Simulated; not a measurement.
# Run report: Li2MnO2, single-point calculation

- system: Li2MnO2 (P-3m1, 10 atoms in the cell)
- method: DFT PBE, scalar-relativistic, plane waves, PAW, spin-polarised

The structure derives from an entry of the Crystallography Open Database. It belongs to a series of runs on one base structure; here: antiferromagnetic, doubled cell, propagation vector (0, 1/2, 0). Figures and captions count atoms from 1; the log counts them from 0 in places.

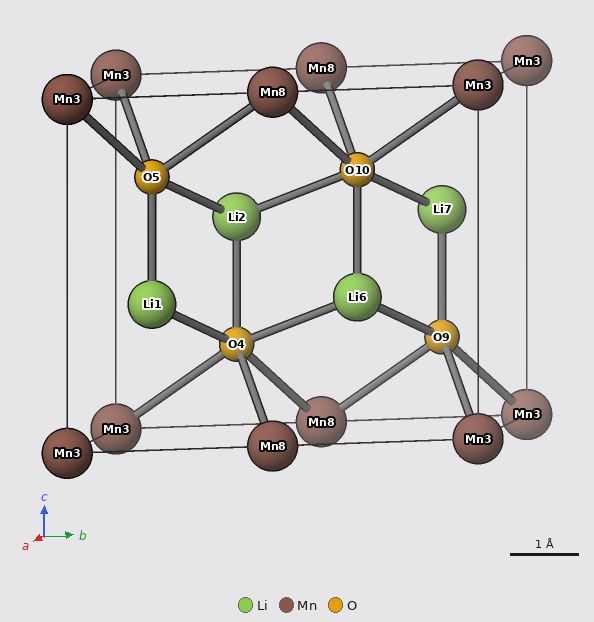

The input geometry (ball-and-stick view of the cell of the calculation, seen slightly off an axis; atoms are numbered from 1 in the order of the input). An atom can appear more than once, as a periodic image. Near neighbours in the periodic cell (some may lie outside the picture): Li has 4 O at 1.91 to 1.99 Å; Mn has 6 O at 2.27 Å; O has 4 Li at 1.91 to 1.99 Å and 3 Mn at 2.27 Å.

### Results in brief

```tsv
quantity	value
outcome	converged
space group (tolerance 0.01 Å)	P-3m1 (164)
electrons treated	66
free energy	−10892.0645 eV
Fermi energy	9.348 eV
gap on the k-point mesh	1.74 eV
net moment of the cell	0.00 μB
integrated absolute moment	9.49 μB
pressure	−0.79 GPa
largest force (length of the vector)	0.938 eV/Å
hardware	1 thread of Intel Xeon @ 2.80GHz (Skylake/Cascade Lake), 24 GiB of memory available, shared host
wall time	82 s
peak memory	1.1 GiB
```

### Notes

Semilocal DFT without U tends to delocalise the d electrons of such compounds and to underestimate the gap.

### Input
```yaml
crystal:
  lattice:
    - [3.1949994955, 0.0, 0.0]
    - [-3.1949994956, 5.5339014564, 0.0]
    - [0.0, 0.0, 5.303]
  atoms:
    - { symbol: Li, position: [0.6666666667, 0.1666666667, 0.391] }
    - { symbol: Li, position: [0.3333333333, 0.3333333333, 0.609] }
    - { symbol: Mn, position: [0.0, 0.0, 0.0], spin: 4.0 }
    - { symbol: O, position: [0.3333333333, 0.3333333333, 0.249] }
    - { symbol: O, position: [0.6666666667, 0.1666666667, 0.751] }
    - { symbol: Li, position: [0.6666666667, 0.6666666667, 0.391] }
    - { symbol: Li, position: [0.3333333333, 0.8333333333, 0.609] }
    - { symbol: Mn, position: [0.0, 0.5, 0.0], spin: -4.0 }
    - { symbol: O, position: [0.3333333333, 0.8333333333, 0.249] }
    - { symbol: O, position: [0.6666666667, 0.6666666667, 0.751] }
basis:
  ecutwfc: 420
kpoints:
  mp_grid: { grid: [12, 6, 6] }
hamiltonian:
  xc: pbe
scf:
  occupations: { method: gaussian, width: 0.02 }
output:
  forces: true
  stress: true
  eigenvalues: true
  populations: true
  write_density: true
  write_potential: true
  elf: true
  volumetric_format: npy
magnetization:
  spin_polarized: true
```

Launch command:
```bash
dft run input.yaml --threads 1 --pin off --max-ram 2560MiB --backend cpu --events-out ev --progress --plain --runs-dir out
```

### What the program printed
```
Engine: dft, x86_64-unknown-linux-gnu
Pseudopotentials: kind: paw
Pseudopotential: Li, paw, valence charge 3, recommended cutoff 420 eV (normal), Li.paw
Pseudopotential: Mn, paw, valence charge 15, recommended cutoff 420 eV (normal), Mn.paw
Pseudopotential: O, paw, valence charge 6, recommended cutoff 420 eV (normal), O.paw
Functional definition: PBE
  parameter kappa = 0.804
  parameter beta = 0.06672455060314922
  exchange = pbe_x(kappa = kappa, mu = beta*pi^2/3)
  correlation = pbe_c(beta = beta)
Crystal: 10 atoms, lattice volume = 93.761 Å³
Basis set: ecut = 420 eV, 1841 PW (Γ), exchange–correlation on 48×90×72 points (8 copies of the dense FFT grid, shifted against one another)
Bands: 47, of which v1, the nominal top of the filled ones, is band 33 counted from 1 (32 counted from 0)
Symmetry: 4 space group operations
Space group: P2/m (ITA 10), of the structure as read, at distance tolerance 4.5e-5 Å
Magnetic group: BNS 10.49 (UNI 56), of the structure as read, at distance tolerance 4.5e-5 Å
k-points: 134 of 432
Non-local potential: Li, projectors of the file, l = 0: 3, l = 1: 2, l = 2: 1
Non-local potential: Mn, projectors of the file, l = 0: 3, l = 1: 2, l = 2: 3, l = 3: 1
Non-local potential: O, projectors of the file, l = 0: 2, l = 1: 2, l = 2: 1
PAW form: soft (Blöchl's): semilocal exchange-correlation on the pseudo side does not see the compensation charge
PAW one-centre angular grid: Li, 110 points (default); XC on 64 Gauss nodes
PAW one-centre angular grid: Mn, 590 points (default); XC on 64 Gauss nodes
PAW one-centre angular grid: O, 110 points (default); XC on 64 Gauss nodes
Initial density: superposition of atomic densities (chi_scale 0.1, normalization cell, long waves kept (reshape's long-wave potential 0.19 eV rms))
Starting moments: Σ|m| = 8 μB on 2 of 10 sites
Starting magnetic order: antiferromagnet; a translation exchanges its spin sublattices: spin-degenerate at every k-point
Initial wavefunctions: pseudopotential atomic-orbital guess
Functional: x = pbe(κ = 0.804, μ = 0.2195149727645171), c = pbe(β = 0.06672455060314922)
the translation (0, 0.5, 0) carries every atom to within crystal.symmetry.tolerance of an atom of its element with the starting moment reversed, but both spin channels are solved: the dense FFT box has an odd point count along it
SCF iter   1: F=—  HF=-10895.672052 eV  |F-HF|=—  |Δ(HF+E_count)|=         —  Δρ=1.02e-1 (↑1.02e-1 ↓1.02e-1)  dr2=2.18e1  dr2_m=2.56e0  M=0.000 μB ∫|m|=9.096 μB  β_m=0.30  ethr=3.10e-3  ⟨swp⟩=5.4  Hψ=44476  notcnv=0  defer=200
Mixer restart at iter 1: flushing history
preconditioner: auto → Resta (q_TF=auto, 2.573 Å⁻¹)  ε∞=5.9  [insulator: Δε(μ)=0.742 eV  Ē_g=11.234 eV  σ=0.020 eV  W_gap=1.00  n_scr=34 (ndim 8)  ℏωp=24.9 eV  f_vac=0.000  D(μ)=0.00/eV (n_scr^D=0)  ε∞_Penn≈5.9]
spin=Collinear: Resta preconditioning applied to the charge; magnetization (m = ρ↑ − ρ↓) channel mixes plain (no charge-response kernel on spin).
SCF iter   2: F=—  HF=-10892.639299 eV  |F-HF|=—  |Δ(HF+E_count)|=    3.03e0  Δρ=4.98e-2 (↑4.98e-2 ↓4.98e-2)  dr2=3.33e0  dr2_m=1.24e0  M=0.000 μB ∫|m|=9.417 μB  β_m=0.40  ethr=3.10e-3  ⟨swp⟩=3.0  Hψ=26553  notcnv=0  defer=2156
SCF iter   3: F=—  HF=-10892.090686 eV  |F-HF|=—  |Δ(HF+E_count)|=   5.49e-1  Δρ=1.77e-2 (↑1.77e-2 ↓1.77e-2)  dr2=5.11e-1  dr2_m=1.49e-1  M=0.000 μB ∫|m|=9.448 μB  β_m=0.52  ethr=3.10e-3  ⟨swp⟩=3.0  Hψ=24312  notcnv=0  defer=1900
SCF iter   4: F=—  HF=-10892.038712 eV  |F-HF|=—  |Δ(HF+E_count)|=   5.20e-2  Δρ=4.56e-3 (↑4.56e-3 ↓4.56e-3)  dr2=6.48e-2  dr2_m=1.21e-3  M=0.000 μB ∫|m|=9.475 μB  β_m=0.66  ethr=7.74e-4  ⟨swp⟩=2.6  Hψ=21296  notcnv=0  defer=1782
SCF iter   5: F=—  HF=-10892.059597 eV  |F-HF|=—  |Δ(HF+E_count)|=   2.09e-2  Δρ=2.25e-3 (↑2.25e-3 ↓2.25e-3)  dr2=1.19e-2  dr2_m=5.43e-4  M=0.000 μB ∫|m|=9.486 μB  β_m=0.82  ethr=9.82e-5  ⟨swp⟩=2.1  Hψ=19719  notcnv=0  defer=1768
SCF iter   6: F=—  HF=-10892.064074 eV  |F-HF|=—  |Δ(HF+E_count)|=   4.48e-3  Δρ=5.90e-4 (↑5.90e-4 ↓5.90e-4)  dr2=6.92e-4  dr2_m=1.03e-4  M=0.000 μB ∫|m|=9.494 μB  β_m=0.91  ethr=1.80e-5  ⟨swp⟩=2.0  Hψ=19139  notcnv=0  defer=1768
SCF iter   7: F=—  HF=-10892.064468 eV  |F-HF|=—  |Δ(HF+E_count)|=   3.93e-4  Δρ=1.72e-4 (↑1.72e-4 ↓1.72e-4)  dr2=1.14e-4  dr2_m=9.06e-7  M=0.000 μB ∫|m|=9.492 μB  β_m=0.96  ethr=1.05e-6  ⟨swp⟩=2.0  Hψ=19130  notcnv=0  defer=1768
SCF iter   8: F=—  HF=-10892.064540 eV  |F-HF|=—  |Δ(HF+E_count)|=   7.27e-5  Δρ=4.29e-5 (↑4.27e-5 ↓4.29e-5)  dr2=3.12e-6  dr2_m=1.21e-6  M=0.000 μB ∫|m|=9.492 μB  β_m=0.98  ethr=1.72e-7  ⟨swp⟩=2.0  Hψ=17149  notcnv=0  defer=1768
SCF iter   9: F=—  HF=-10892.064465 eV  |F-HF|=—  |Δ(HF+E_count)|=   7.53e-5  Δρ=9.32e-6 (↑9.32e-6 ↓9.21e-6)  dr2=3.94e-7  dr2_m=1.77e-9  M=0.000 μB ∫|m|=9.492 μB  β_m=0.99  ethr=4.72e-9  ⟨swp⟩=2.0  Hψ=20090  notcnv=0  defer=1768
SCF iter  10: F=—  HF=-10892.064465 eV  |F-HF|=—  |Δ(HF+E_count)|=   1.62e-7  Δρ=1.13e-5 (↑1.13e-5 ↓1.12e-5)  dr2=3.84e-7  dr2_m=1.49e-9  M=0.000 μB ∫|m|=9.492 μB  β_m=0.76  ethr=5.97e-10  ⟨swp⟩=2.0  Hψ=18224  notcnv=0  defer=1768
SCF iter  11: F=-10892.064465 eV  HF=-10892.064465 eV  |F-HF|=5.17e-9  |Δ(HF+E_count)|=   7.61e-8  Δρ=2.30e-6 (↑2.11e-6 ↓2.30e-6)  dr2=1.00e-8  dr2_m=1.02e-9  M=0.000 μB ∫|m|=9.492 μB  ethr=1.52e-10  ⟨swp⟩=12.6  Hψ=88761  notcnv=0
SCF 1 converged in 11 iterations: F = -10892.064465 eV  dr2 = 1.00e-8
  greatest PAW one-centre occupation: 1.004 electrons in one spin orbital (limit 2), on the Mn atom at site 2 (counted from 0), in its partial waves of l = 1
```

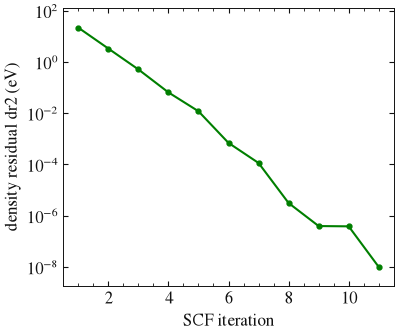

Convergence of the self-consistent field: density residual dr2 against the SCF iteration. The residual falls at every step.

```
SCF converged after 11 iterations
Magnetization: 0.0000 μB (33.0000 up, 33.0000 down)
Absolute magnetization: 9.4923 μB (∫|ρ↑−ρ↓|, with the PAW one-centre terms)
Spin contamination: 4.9337 ħ² per cell (⟨S²⟩ above its minimum at these occupations)
Per-site moments (μB) at R_I (Å): [(-0.0035748478999380316, 0.7874954999999999), (0.0035748196166064507, 0.7874955), (4.171617694821683, 0.9357709746511805), (-0.04338545893619159, 0.7874955), (0.04338493725456675, 0.7874954999999999), (0.003574819616606623, 0.7874954999999999), (-0.0035748478999379765, 0.7874955), (-4.171617493911049, 0.9357709746511805), (0.04338493725456661, 0.7874955), (-0.04338545893619167, 0.7874954999999999)]
Free energy (F): -10892.064465 eV
Harris-Foulkes:  -10892.064465 eV  (|F-HF|=5.17e-9)
Internal energy: -10892.064465 eV  (E = F + TS)
E sigma→0 (E₀):  -10892.064465 eV
Fermi energy:    9.347757 eV
--- Per-component energies (eV) ---
  E_band       = -929.239924
  E_kinetic    = 1392.111228
  E_local      = -6552.497247  (includes V_loc(G=0)·N_el)
  E_nonlocal   = 569.518911
  E_hartree    = 2598.748719
  E_xc         = -563.666460
  E_vxc        = -720.418943  (∫ρ·V_xc dr)
  E_paw        = -3332.856267  (= ΣΔE_a)
  E_vpaw       = -815.457406  (= ΣTr[D̂ρ^β])
  E_aug_tail   = 0.009866  (compensation charges beyond the density's cutoff)
  E_ewald      = -5003.433215
  E_smearing   = -0.000000  (= −TS)
  E_closure    = 0.000000  (closes the sum)
  Σ components = -10892.064465   (vs F -10892.064465, Δ=0.00e0)
--- Forces (eV/Å), atoms counted from 1 ---
  atom   1  Li     0.00000000    -0.00552194    -0.93827118
  atom   2  Li    -0.00000000     0.00549520     0.93830065
  atom   3  Mn     0.00000000     0.00000000     0.00000000
  atom   4  O     -0.00000000     0.02782916     0.06902016
  atom   5  O      0.00000000    -0.02783428    -0.06903467
  atom   6  Li     0.00000000    -0.00549520    -0.93830065
  atom   7  Li    -0.00000000     0.00552194     0.93827118
  atom   8  Mn     0.00000000     0.00000000     0.00000000
  atom   9  O     -0.00000000     0.02783428     0.06903467
  atom  10  O      0.00000000    -0.02782916    -0.06902016
  max |Σ_I F_I| component: 2.78e-17 eV/Å
--- Stress (GPa, compression-positive) ---
       -0.119103       0.000000      -0.000000
        0.000000      -1.310185       0.186614
       -0.000000       0.186603      -0.949121
  P = ⅓ Tr σ = -0.7928 GPa (-7.928 kbar)
--- Band table (eV; the first three rows and the last of 268) ---
  k-point 0 ↑: bands = ["-72.3223", "-67.4483", "-41.0976", "-41.0819", "-41.0752", "-36.6284", "-36.5286", "-36.4366", "-36.3716", "-36.3141", "-36.2935", "-36.2925", "-9.7671", "-9.2840", "-9.1969", "-9.1748", "2.5437", "2.7826", "3.7333", "4.1366", "4.4904", "4.8005", "5.0173", "5.0225", "5.1150", "5.9901", "6.2184", "6.2190", "6.4113", "6.9564", "6.9993", "8.3352", "8.3537", "10.2255", "10.4892", "11.1180", "11.1590", "11.8177", "11.9305", "14.2674", "14.3327", "14.7507", "16.1605", "16.7708", "18.3811", "18.9117", "20.0200"]
  k-point 1 ↑: bands = ["-72.3222", "-67.4483", "-41.0976", "-41.0819", "-41.0752", "-36.6292", "-36.5281", "-36.4374", "-36.3684", "-36.3143", "-36.2955", "-36.2925", "-9.7566", "-9.2974", "-9.1987", "-9.1763", "2.6730", "2.8365", "3.6409", "4.1339", "4.4427", "4.8703", "4.9964", "5.0925", "5.2482", "5.6860", "6.1601", "6.1602", "6.4203", "6.9514", "7.0320", "8.3524", "8.3644", "10.2363", "10.7412", "11.1375", "11.1550", "11.8338", "11.9270", "13.4567", "14.0351", "15.3603", "16.2538", "16.6751", "18.6166", "19.0076", "19.7716"]
  k-point 2 ↑: bands = ["-72.3222", "-67.4482", "-41.0976", "-41.0819", "-41.0752", "-36.6308", "-36.5270", "-36.4390", "-36.3612", "-36.3152", "-36.2996", "-36.2925", "-9.7330", "-9.3277", "-9.2022", "-9.1783", "2.8828", "3.1181", "3.4146", "4.1718", "4.3611", "4.9959", "5.0356", "5.0744", "5.2105", "5.4183", "6.0405", "6.0413", "6.4225", "6.9376", "7.0767", "8.3450", "8.4166", "10.2715", "11.0886", "11.1468", "11.4158", "11.8852", "11.9235", "12.6670", "13.3481", "15.6364", "16.4222", "16.4832", "19.1003", "19.2086", "19.7118"]
  k-point 133 ↓: bands = ["-72.3206", "-67.4462", "-41.1018", "-41.0950", "-41.0790", "-36.5306", "-36.5240", "-36.4444", "-36.4323", "-36.3224", "-36.3183", "-36.2976", "-9.2624", "-9.2135", "-9.1893", "-9.1300", "3.1951", "3.4615", "3.5533", "3.5576", "4.1312", "4.3486", "4.5116", "4.5179", "4.5325", "4.6226", "4.9872", "5.0686", "6.8278", "7.0628", "7.1931", "8.3143", "8.4234", "10.5756", "10.7650", "11.5232", "11.8955", "12.0485", "13.9551", "14.1781", "14.1894", "14.4318", "17.2967", "17.5604", "17.5985", "18.0010", "19.1141"]
--- Löwdin populations: 10 sites ---
  site symbol       q [e]    m [muB]
     0     Li      2.2884    -0.0040
     1     Li      2.2884     0.0040
     2     Mn     13.8160     4.5858
     3      O      7.1625    -0.0563
     4      O      7.1625     0.0563
     5     Li      2.2884     0.0040
     6     Li      2.2884    -0.0040
     7     Mn     13.8160    -4.5858
     8      O      7.1625     0.0563
     9      O      7.1625    -0.0563
  spilling = 0.008552 (of n_electrons = 66.000000)
```

### File populations.tsv
```
# site	symbol	l	j	q_up	q_dn
# orbitals = lowdin
# n_electrons = 66.000000
# spilling = 0.008552
0	Li	0_1S	-	0.963632	0.963539
0	Li	0_2S	-	0.178576	0.182621
1	Li	0_1S	-	0.963539	0.963632
1	Li	0_2S	-	0.182621	0.178576
2	Mn	0_3S	-	0.998920	0.998995
2	Mn	0_4S	-	0.239158	0.202889
2	Mn	1_3P	-	2.997710	2.997181
2	Mn	2_3D	-	4.965104	0.416007
3	O	0_2S	-	0.909197	0.915710
3	O	1_2P	-	2.643905	2.693722
4	O	0_2S	-	0.915710	0.909197
4	O	1_2P	-	2.693726	2.643910
5	Li	0_1S	-	0.963539	0.963632
5	Li	0_2S	-	0.182621	0.178576
6	Li	0_1S	-	0.963632	0.963539
6	Li	0_2S	-	0.178576	0.182621
7	Mn	0_3S	-	0.998995	0.998920
7	Mn	0_4S	-	0.202890	0.239159
7	Mn	1_3P	-	2.997181	2.997710
7	Mn	2_3D	-	0.416010	4.965104
8	O	0_2S	-	0.915710	0.909197
8	O	1_2P	-	2.693726	2.643910
9	O	0_2S	-	0.909197	0.915710
9	O	1_2P	-	2.643905	2.693722
```

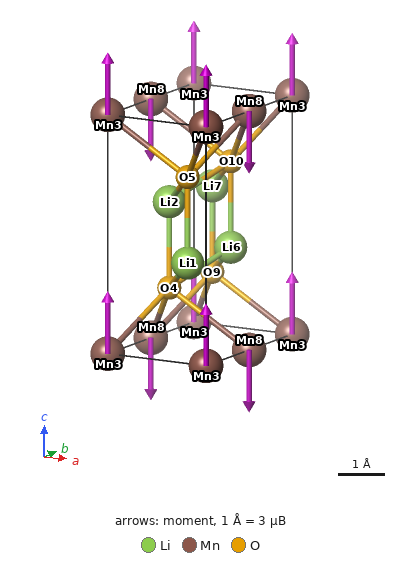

Magnetic moments of the sites as pink arrows (ball-and-stick view of the cell of the calculation, seen slightly off an axis; atoms are numbered from 1 in the order of the input); small moments hardly show. The run is collinear, so the axis drawn is arbitrary. Site moments: Mn3 (4.17 μB); Mn8 (−4.17 μB). They are counted near the atoms and needn't add up to the moment of the cell.

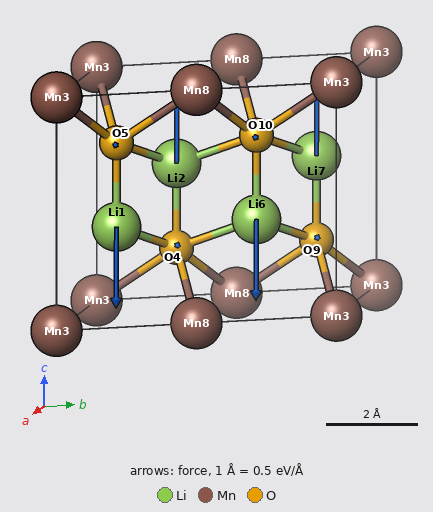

Forces on the atoms as blue arrows (ball-and-stick view of the cell of the calculation, seen slightly off an axis; atoms are numbered from 1 in the order of the input). The largest act on all 4 Li atoms (0.94 eV/Å). The geometry is not a stationary point of this energy.

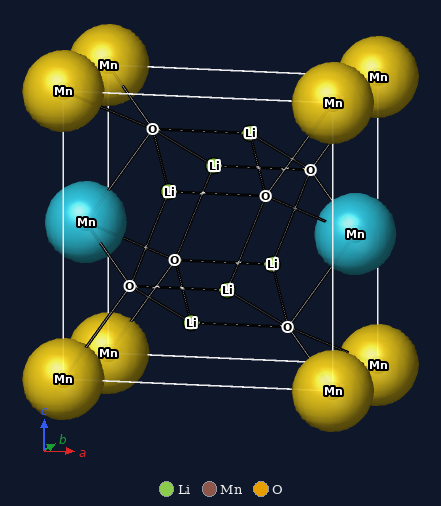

Isosurfaces of the spin density (up minus down) at +0.5 (yellow) and −0.5 e/Å³ (cyan), seen slightly off an axis. Sticks mark near contacts. The outline is the cell set on symmetry axes of the magnetic structure. The cell of the calculation (10 atoms) carries 0.0 μB net. In a PAW calculation such maps are meaningful between the atoms, not at the nuclei.

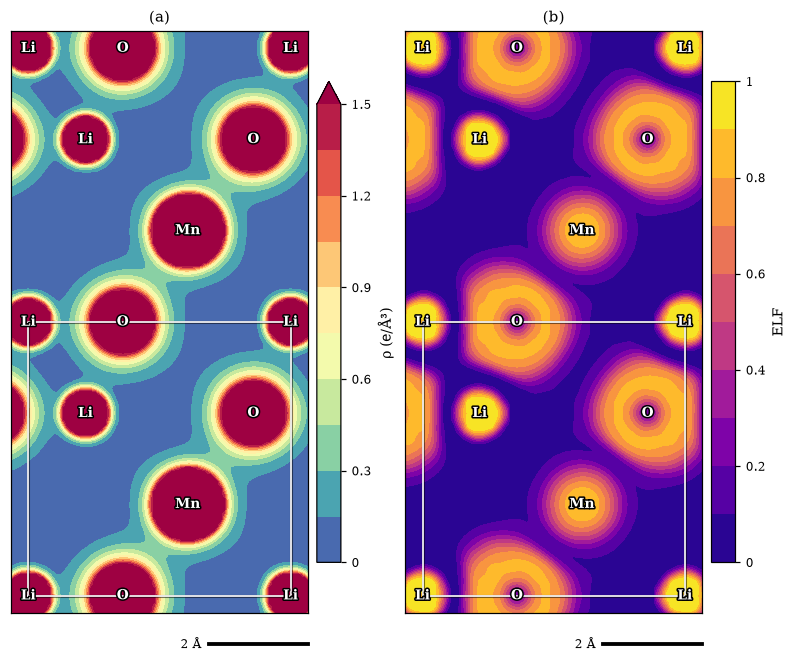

(a) valence electron density; (b) electron localisation function on the (010) plane of the conventional cell of the magnetic structure. Li–O (1.91 Å): ρ is about 0.45 e/Å³ halfway; the ELF is about 0.55 at the midpoint. Mn–O (2.27 Å): the density is about 0.34 e/Å³ at the midpoint; the ELF is about 0.15 at the midpoint (ionic bonding with no shared pair). Li–O (1.99 Å): ρ is about 0.36 e/Å³ halfway; the ELF is about 0.55 at the midpoint. Away from the nuclei the density in this plane falls to 0.03 e/Å³ at its lowest. The strong features right at Li and Mn lie inside the PAW spheres (semicore, d or f shells) and say nothing about bonding.
